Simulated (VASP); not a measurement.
# Where the states of ZrC lie

ZrC (space group Fm3̄m, No. 225); a = 4.667 Å. An AM05 calculation by VASP (12 × 12 × 12 k-points). The cell was relaxed with AM05. Zero is the Fermi level.

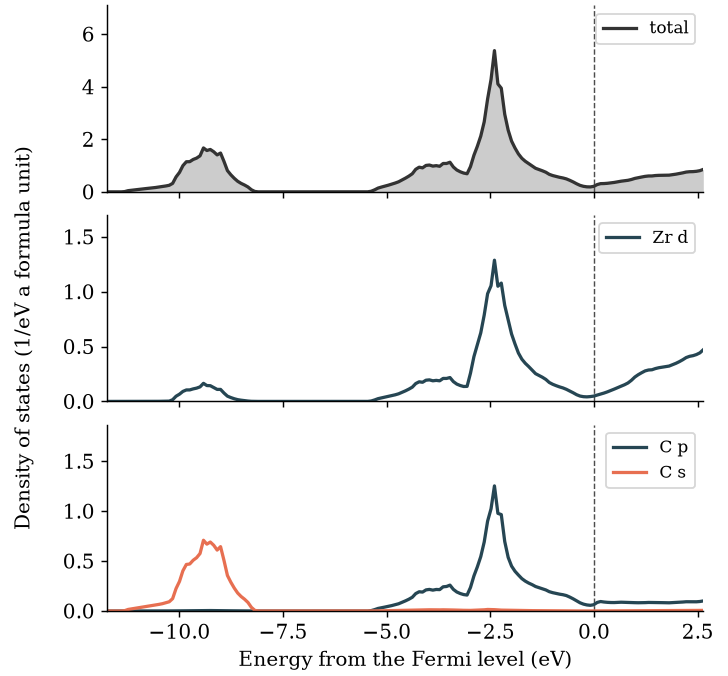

The density of states at the Fermi level is 0.21 per eV and formula unit. That is little: over the 2 eV below, the mean is 0.73, so the Fermi level sits in a dip. Free of electron–phonon enhancement, the electronic heat capacity that goes with it has γ = 0.50 mJ/(mol K²). The filled states reach without a break from zero down to about −5.4 eV and hold 6 electrons a formula unit. Below them, between −11.2 and −8.3 eV, lie states for 2 electrons: mainly C s (about 40 %). The run's other 8 electrons a formula unit lie deeper. The curves by orbital and the shares of the total count only what lies inside spheres round the atoms; the rest lies between them.

Measured cost: 11 s on 2 MPI ranks of Intel Xeon 6975P-C (Granite Rapids), shared host (VASP, SCF and DOS, AM05, ZrC, 2 atoms, k-mesh 12×12×12, cutoff 520 eV).
